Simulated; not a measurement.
# Infrared and Raman lines of Se

Selenium (Se), trigonal, space group P3₁21 (No. 152); a = 3.942 Å and c = 5.120 Å. Zone-centre modes computed with LDA by linear response (a plane-wave cutoff of 1170 eV and 6 × 6 × 4 k-points). Each line is drawn with a width of 8 cm⁻¹, chosen for the plot; the lines are those of transverse modes, and the longitudinal ones of polar modes lie higher.

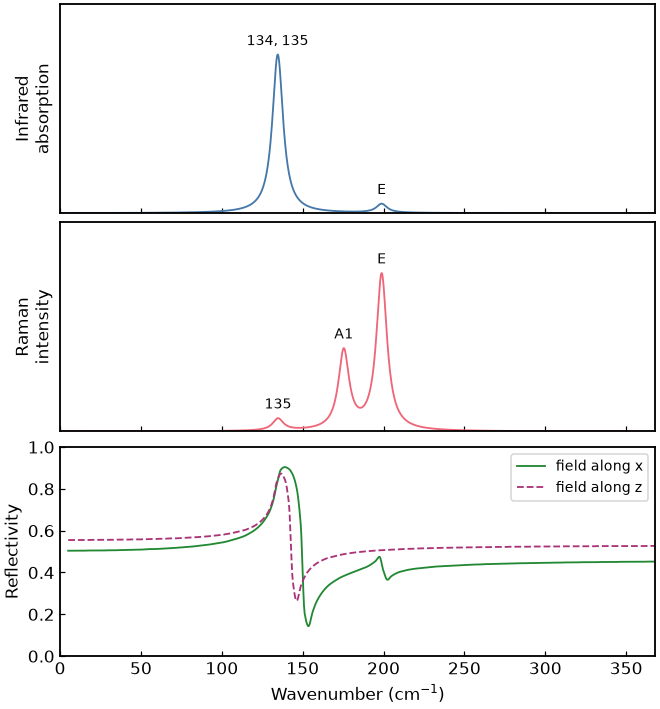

The primitive cell has three atoms, so there are 6 optical modes at the zone centre; they fall on four frequencies. The strongest infrared line is the one at 134.8 cm⁻¹. The strongest Raman line is the E one at 198.8 cm⁻¹. The crystal lacks a centre of inversion, which lets modes appear in both spectra: 135 and 199 cm⁻¹. With the field along x more than 80 % of the light is reflected from about 135 to 145 cm⁻¹: the reststrahlen band. The reflectivity treats each mode as an oscillator whose damping is assumed to be 2 % of its frequency.

| frequency (cm⁻¹) | modes | infrared (strongest = 100) | Raman (strongest = 100) |
| --- | --- | --- | --- |
| 134.2 | 1 | 43 | 0 |
| 134.8 | 2 | 100 | 7.6 |
| 175.4 | 1 | 0 | 50 |
| 198.8 | 2 | 8.0 | 100 |

The run (DFPT phonons and Raman tensors, LDA, Se, 3 atoms, k-mesh 6×6×4, cutoff 1170.1 eV) took 19 min on 8 threads of Arm Neoverse V2, shared host.
